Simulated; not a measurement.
# Single-point calculation of AlGa2Sb3

- system: AlGa2Sb3 (P4/mmm, 12 atoms in the cell)
- method: DFT PBE, scalar-relativistic, plane waves, PAW, no spin polarisation

The structure was made by a generator, so it may or may not be a known phase. Figures and captions count atoms from 1; the log counts them from 0 in places.

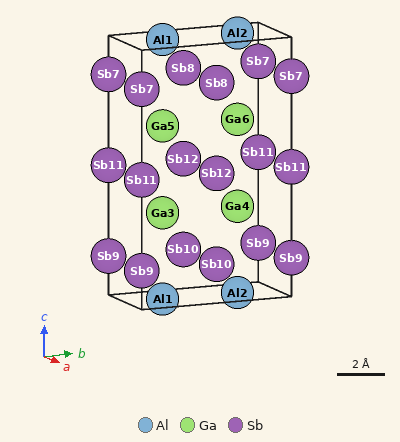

The input geometry (spheres-only view of the cell of the calculation, seen slightly off an axis; atoms are numbered from 1 in the order of the input). An atom can appear more than once, as a periodic image.

## Summary

| quantity | value |
| --- | --- |
| outcome | converged |
| space group (tolerance 0.01 Å) | P4/mmm (123) |
| electrons treated | 148 |
| free energy | −55112.3771 eV |
| Fermi energy | 10.031 eV |
| gap on the k-point mesh | none (metallic) |
| pressure | −0.11 GPa |
| largest force (length of the vector) | 0.020 eV/Å |
| hardware | 1 thread of Intel Xeon @ 2.70GHz, 189 GiB of memory available, shared host |
| wall time | 32 s |
| peak memory | 0.78 GiB |

## Input
```yaml
crystal:
  lattice:
    - [3.5230300024, 0.0, 0.0]
    - [0.0, 7.0460600048, 0.0]
    - [0.0, 0.0, 11.3828053913]
  atoms:
    - { symbol: Al, position: [0.5, 0.25, 0.0] }
    - { symbol: Al, position: [0.5, 0.75, 0.0] }
    - { symbol: Ga, position: [0.5, 0.25, 0.3324789305] }
    - { symbol: Ga, position: [0.5, 0.75, 0.3324789305] }
    - { symbol: Ga, position: [0.5, 0.25, 0.6675210695] }
    - { symbol: Ga, position: [0.5, 0.75, 0.6675210695] }
    - { symbol: Sb, position: [1.0, 0.0, 0.8499226118] }
    - { symbol: Sb, position: [1.0, 0.5, 0.8499226118] }
    - { symbol: Sb, position: [0.0, 0.0, 0.1500773882] }
    - { symbol: Sb, position: [0.0, 0.5, 0.1500773882] }
    - { symbol: Sb, position: [1.0, 0.0, 0.5] }
    - { symbol: Sb, position: [1.0, 0.5, 0.5] }
basis:
  ecutwfc: 420
kpoints:
  mp_grid: { grid: [6, 4, 2] }
hamiltonian:
  xc: pbe
scf:
  occupations: { method: gaussian, width: 0.2 }
  lower_state_search: "off"
output:
  forces: true
  stress: true
  eigenvalues: true
```

Launch command:
```bash
dft run input.yaml --threads 1 --pin off --max-ram 2560MiB --backend cpu --events-out ev --progress --plain --runs-dir out
```

## Output
```
Engine: dft, x86_64-unknown-linux-gnu
Pseudopotentials: kind: paw
Pseudopotential: Al, paw, valence charge 3, recommended cutoff 420 eV (normal), Al.paw
Pseudopotential: Ga, paw, valence charge 13, recommended cutoff 420 eV (normal), Ga.paw
Pseudopotential: Sb, paw, valence charge 15, recommended cutoff 420 eV (normal), Sb.paw
Functional definition: PBE
  parameter kappa = 0.804
  parameter beta = 0.06672455060314922
  exchange = pbe_x(kappa = kappa, mu = beta*pi^2/3)
  correlation = pbe_c(beta = beta)
Crystal: 12 atoms, lattice volume = 282.561 Å³
Basis set: ecut = 420 eV, 5511 PW (Γ), exchange–correlation on 48×96×160 points (8 copies of the dense FFT grid, shifted against one another)
Bands: 89, of which v1, the nominal top of the filled ones, is band 74 counted from 1 (73 counted from 0)
Symmetry: 16 space group operations
Space group: P4/mmm (ITA 123), of the structure as read, at distance tolerance 6.6e-5 Å
k-points: 24 of 48
Non-local potential: Al, projectors of the file, l = 0: 2, l = 1: 2, l = 2: 1
Non-local potential: Ga, projectors of the file, l = 0: 2, l = 1: 2, l = 2: 3, l = 3: 1
Non-local potential: Sb, projectors of the file, l = 0: 2, l = 1: 2, l = 2: 2, l = 3: 2
PAW form: soft (Blöchl's): semilocal exchange-correlation on the pseudo side does not see the compensation charge
PAW one-centre angular grid: Al, 110 points (default); XC on 64 Gauss nodes
PAW one-centre angular grid: Ga, 590 points (default); XC on 64 Gauss nodes
PAW one-centre angular grid: Sb, 590 points (default); XC on 64 Gauss nodes
Initial density: superposition of atomic densities (neutral atoms: chi_scale 0, normalization atom), corrected by the library's trained network
Initial wavefunctions: pseudopotential atomic-orbital guess
Functional: x = pbe(κ = 0.804, μ = 0.2195149727645171), c = pbe(β = 0.06672455060314922)
SCF iter   1: F=—  HF=-55112.393798 eV  |F-HF|=—  |Δ(HF+E_count)|=         —  Δρ=2.34e-3  dr2=9.85e-2  ethr=1.77e-3  ⟨swp⟩=7.6  Hψ=8478  notcnv=0
preconditioner: auto → Kerker (q_TF=auto, 2.450 Å⁻¹)  [metal: Δε(μ)=0.051 eV  Ē_g=11.707 eV  σ=0.200 eV  W_gap=0.14  n_scr=74 (ndim 8)  ℏωp=20.7 eV  f_vac=0.000  D(μ)=5.98/eV (n_scr^D=32)]
SCF iter   2: F=—  HF=-55112.382329 eV  |F-HF|=—  |Δ(HF+E_count)|=   1.15e-2  Δρ=1.42e-3  dr2=4.94e-2  ethr=6.65e-5  ⟨swp⟩=1.1  Hψ=2475  notcnv=0
SCF iter   3: F=—  HF=-55112.377827 eV  |F-HF|=—  |Δ(HF+E_count)|=   4.50e-3  Δρ=7.09e-4  dr2=2.08e-3  ethr=3.33e-5  ⟨swp⟩=2.0  Hψ=2191  notcnv=0
SCF iter   4: F=—  HF=-55112.377114 eV  |F-HF|=—  |Δ(HF+E_count)|=   7.13e-4  Δρ=2.88e-4  dr2=1.38e-4  ethr=1.41e-6  ⟨swp⟩=2.0  Hψ=3772  notcnv=0
SCF iter   5: F=—  HF=-55112.377111 eV  |F-HF|=—  |Δ(HF+E_count)|=   3.83e-6  Δρ=1.37e-4  dr2=8.35e-5  ethr=9.33e-8  ⟨swp⟩=2.0  Hψ=3777  notcnv=0
SCF iter   6: F=—  HF=-55112.377078 eV  |F-HF|=—  |Δ(HF+E_count)|=   3.28e-5  Δρ=4.41e-5  dr2=1.35e-5  ethr=5.64e-8  ⟨swp⟩=2.0  Hψ=3005  notcnv=0
SCF iter   7: F=—  HF=-55112.377149 eV  |F-HF|=—  |Δ(HF+E_count)|=   7.10e-5  Δρ=1.03e-5  dr2=5.82e-7  ethr=9.15e-9  ⟨swp⟩=2.8  Hψ=3761  notcnv=0
SCF iter   8: F=-55112.377149 eV  HF=-55112.377149 eV  |F-HF|=6.22e-8  |Δ(HF+E_count)|=   3.76e-8  Δρ=3.32e-6  dr2=8.92e-8  ethr=6.76e-11  ⟨swp⟩=10.1  Hψ=9303  notcnv=0
SCF 1 converged in 8 iterations: F = -55112.377149 eV  dr2 = 8.92e-8
  greatest PAW one-centre occupation: 0.996 electrons in one spin orbital (limit 2), on the Sb atom at site 11 (counted from 0), in its partial waves of l = 2
```

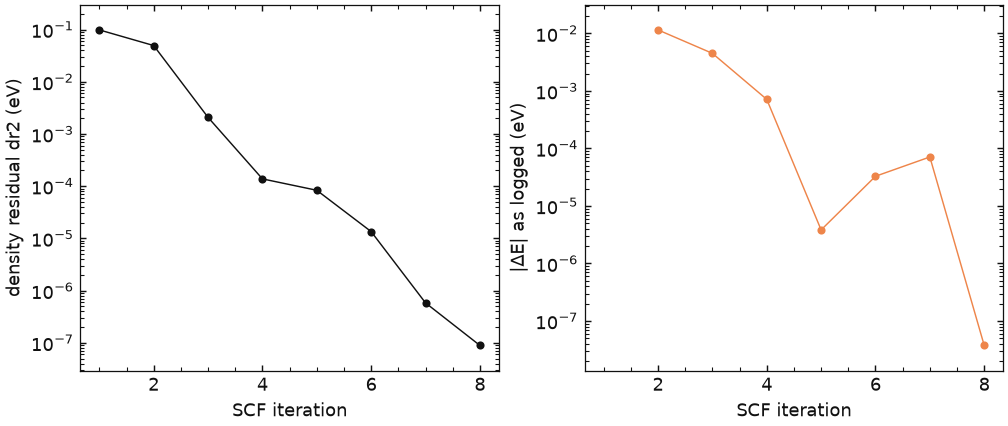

Convergence of the self-consistent field: density residual dr2 and size of the energy change against the SCF iteration. The residual falls at every step.

```
SCF converged after 8 iterations
Free energy (F): -55112.377149 eV
Harris-Foulkes:  -55112.377149 eV  (|F-HF|=6.22e-8)
Internal energy: -55112.257985 eV  (E = F + TS)
E sigma→0 (E₀):  -55112.317567 eV
Entropy (-TS):   -0.119164 eV (-9.930 meV/atom)
Fermi energy:    10.030968 eV
--- Per-component energies (eV) ---
  E_band       = -1087.979852
  E_kinetic    = 1737.841387
  E_local      = -17559.596121  (includes V_loc(G=0)·N_el)
  E_nonlocal   = 3878.582455
  E_hartree    = 8152.879728
  E_xc         = -1186.096506
  E_vxc        = -865.365463  (∫ρ·V_xc dr)
  E_paw        = -36322.180636  (= ΣΔE_a)
  E_vpaw       = -4585.219356  (= ΣTr[D̂ρ^β])
  E_aug_tail   = -0.000494  (compensation charges beyond the density's cutoff)
  E_ewald      = -13813.687800
  E_smearing   = -0.119164  (= −TS)
  E_closure    = 0.000000  (closes the sum)
  Σ components = -55112.377149   (vs F -55112.377149, Δ=0.00e0)
--- Forces (eV/Å), atoms counted from 1 ---
  atom   1  Al     0.00000000     0.00000000     0.00000000
  atom   2  Al     0.00000000     0.00000000     0.00000000
  atom   3  Ga     0.00000000     0.00000000     0.00441888
  atom   4  Ga    -0.00000000     0.00000000     0.00441888
  atom   5  Ga     0.00000000     0.00000000    -0.00441888
  atom   6  Ga     0.00000000     0.00000000    -0.00441888
  atom   7  Sb    -0.00000000     0.00000000    -0.02004640
  atom   8  Sb    -0.00000000     0.00000000    -0.02004640
  atom   9  Sb    -0.00000000     0.00000000     0.02004640
  atom  10  Sb    -0.00000000     0.00000000     0.02004640
  atom  11  Sb    -0.00000000     0.00000000     0.00000000
  atom  12  Sb    -0.00000000     0.00000000     0.00000000
  max |Σ_I F_I| component: 4.91e-25 eV/Å
--- Stress (GPa, compression-positive) ---
        0.352664      -0.000000       0.000000
       -0.000000      -0.430505       0.000000
        0.000000       0.000000      -0.261536
  P = ⅓ Tr σ = -0.1131 GPa (-1.131 kbar)
--- Band table (eV; the first three rows and the last of 24) ---
  k-point 0: bands = ["-19.1189", "-19.1176", "-19.1089", "-19.1075", "-19.0996", "-19.0952", "-19.0896", "-19.0887", "-19.0885", "-19.0851", "-19.0848", "-19.0838", "-19.0826", "-19.0773", "-19.0765", "-19.0761", "-19.0756", "-19.0746", "-19.0735", "-19.0719", "-19.0591", "-19.0565", "-19.0526", "-19.0455", "-19.0445", "-19.0353", "-19.0319", "-19.0273", "-19.0262", "-19.0159", "-4.8367", "-4.8321", "-4.8312", "-4.8141", "-4.8134", "-4.8096", "-4.8074", "-4.7943", "-4.7929", "-4.7902", "-4.7875", "-4.7867", "-4.7820", "-4.7798", "-4.7791", "-4.7777", "-4.7702", "-4.7702", "-4.7674", "-4.7541", "-2.1023", "-1.1862", "-0.8319", "-0.1098", "0.8197", "1.0634", "2.4623", "3.1208", "3.5281", "3.5672", "3.7166", "6.2434", "6.4626", "6.7248", "7.5462", "7.9945", "8.6380", "9.8238", "9.8246", "10.9029", "10.9057", "10.9417", "11.1794", "11.1802", "11.6973", "11.7086", "11.8445", "12.2632", "12.3156", "12.7461", "12.8902", "12.9573", "13.5464", "13.5937", "14.2279", "14.9409", "14.9418", "14.9720", "15.0060"]
  k-point 1: bands = ["-19.1189", "-19.1176", "-19.1088", "-19.1073", "-19.0996", "-19.0953", "-19.0896", "-19.0887", "-19.0884", "-19.0851", "-19.0848", "-19.0838", "-19.0826", "-19.0773", "-19.0765", "-19.0765", "-19.0755", "-19.0746", "-19.0734", "-19.0717", "-19.0594", "-19.0565", "-19.0527", "-19.0455", "-19.0445", "-19.0352", "-19.0319", "-19.0273", "-19.0262", "-19.0158", "-4.8364", "-4.8321", "-4.8312", "-4.8141", "-4.8137", "-4.8094", "-4.8074", "-4.7946", "-4.7929", "-4.7902", "-4.7875", "-4.7867", "-4.7820", "-4.7798", "-4.7791", "-4.7777", "-4.7702", "-4.7702", "-4.7673", "-4.7542", "-1.9891", "-1.5975", "-0.3716", "-0.0381", "0.4988", "1.3772", "2.1377", "2.7537", "2.7603", "5.0754", "5.1086", "5.3447", "5.4960", "5.8161", "8.4267", "8.8490", "9.2754", "9.9304", "9.9309", "10.1843", "10.3043", "10.4402", "10.4423", "10.5253", "11.7233", "11.7253", "11.8725", "12.5785", "12.8832", "13.1138", "13.2474", "13.5607", "14.0289", "14.0298", "14.1090", "14.3151", "14.4154", "14.6874", "14.7307"]
  k-point 2: bands = ["-19.1145", "-19.1129", "-19.1092", "-19.1052", "-19.0974", "-19.0971", "-19.0878", "-19.0869", "-19.0869", "-19.0866", "-19.0836", "-19.0828", "-19.0802", "-19.0791", "-19.0782", "-19.0782", "-19.0775", "-19.0744", "-19.0741", "-19.0736", "-19.0616", "-19.0575", "-19.0547", "-19.0462", "-19.0435", "-19.0339", "-19.0336", "-19.0272", "-19.0263", "-19.0200", "-4.8299", "-4.8266", "-4.8254", "-4.8151", "-4.8094", "-4.8082", "-4.8062", "-4.7946", "-4.7909", "-4.7897", "-4.7873", "-4.7868", "-4.7841", "-4.7828", "-4.7795", "-4.7780", "-4.7750", "-4.7735", "-4.7731", "-4.7617", "-1.9247", "-1.0051", "-0.6580", "-0.6376", "0.2897", "0.5800", "3.2921", "3.3531", "3.7022", "4.0962", "4.2604", "5.6553", "5.8301", "7.1323", "8.1966", "8.6318", "8.6737", "8.8218", "9.2421", "9.8465", "10.0077", "10.2775", "11.0789", "11.1485", "11.3137", "11.3555", "12.1306", "12.2815", "12.5403", "12.6338", "13.1949", "13.5204", "13.8331", "13.8447", "14.0445", "14.2841", "14.9306", "15.0475", "15.0601"]
  k-point 23: bands = ["-19.0978", "-19.0978", "-19.0970", "-19.0970", "-19.0959", "-19.0959", "-19.0932", "-19.0932", "-19.0906", "-19.0906", "-19.0868", "-19.0868", "-19.0807", "-19.0807", "-19.0738", "-19.0738", "-19.0644", "-19.0644", "-19.0637", "-19.0637", "-19.0516", "-19.0516", "-19.0409", "-19.0409", "-19.0402", "-19.0402", "-19.0374", "-19.0374", "-19.0112", "-19.0112", "-4.8279", "-4.8279", "-4.8151", "-4.8151", "-4.8105", "-4.8105", "-4.8080", "-4.8080", "-4.7985", "-4.7985", "-4.7892", "-4.7892", "-4.7883", "-4.7883", "-4.7765", "-4.7765", "-4.7591", "-4.7591", "-4.7522", "-4.7522", "0.5934", "0.5934", "1.1583", "1.1583", "1.9485", "1.9485", "3.5145", "3.5145", "3.5248", "3.5248", "5.7412", "5.7412", "5.8339", "5.8339", "6.1300", "6.1300", "7.8085", "7.8085", "8.3140", "8.3140", "8.8366", "8.8366", "9.2836", "9.2836", "9.5238", "9.5238", "9.6495", "9.6495", "9.9876", "9.9876", "11.2307", "11.2307", "11.3609", "11.3609", "12.1116", "12.1116", "12.4577", "12.4577", "12.5344"]
```

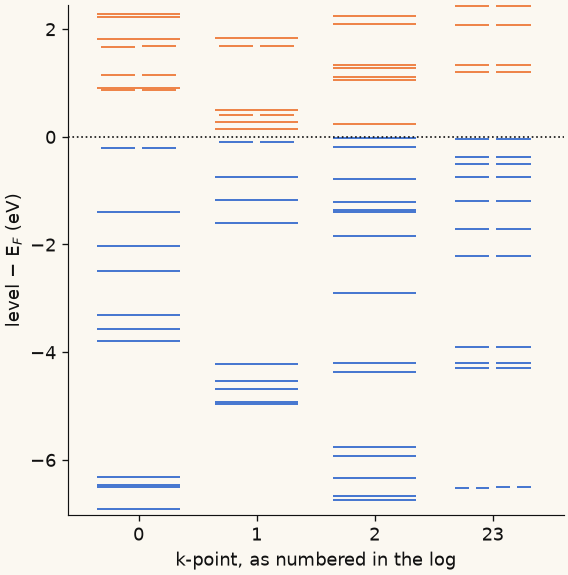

Kohn–Sham levels near the Fermi level (dotted) at the few k-points that the log prints; levels within 0.02 eV of each other stand side by side. The system is metallic on the full mesh.
